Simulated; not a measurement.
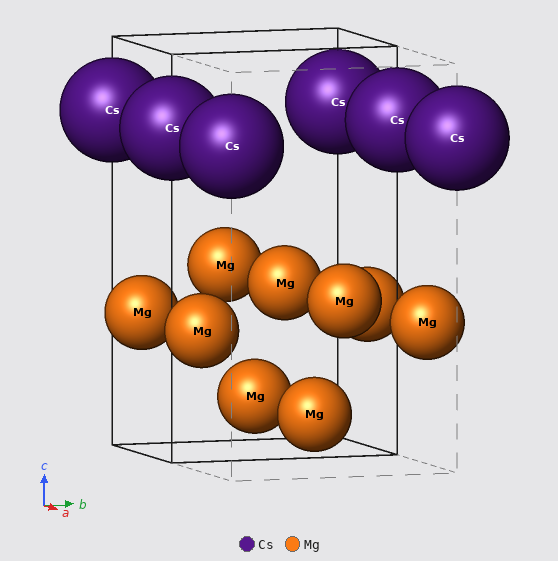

The image is a spheres-only drawing of a crystal, viewed slightly off an axis. 2×1×1 cells are drawn; the solid outline is the conventional unit cell. Cell: a = 3.753 Å, b = 4.901 Å, c = 8.435 Å, α = 90.00°, β = 90.00°, γ = 90.00°.

- The formula is CsMg3.
- Space group Pmm2 (No. 25), lattice primitive orthorhombic.
- It has 4 atoms to the cell (1 Cs, 3 Mg).
- The neighbours of Cs are six Mg and two Cs (about 4.1 Å to Mg, 3.8 Å to Cs). Mg takes three kinds of site: 1c with six Mg at about 3.0 to 3.2 Å; 1d with four Cs and four Mg (about 4.1 Å to Cs, 3.0 to 3.1 Å to Mg); 1b with six Mg and two Cs (about 3.2 Å to Mg, 4.1 Å to Cs).

The structure comes from a structure listed in the Materials Project. Earlier steps of the study may have refined or changed the cell and positions. A calculation with the program used it as input.

Time and hardware: the LDA single point behind this (4 atoms in its input) took 8.2 s (wall time) on one thread (processor not recorded). The program was a development build.
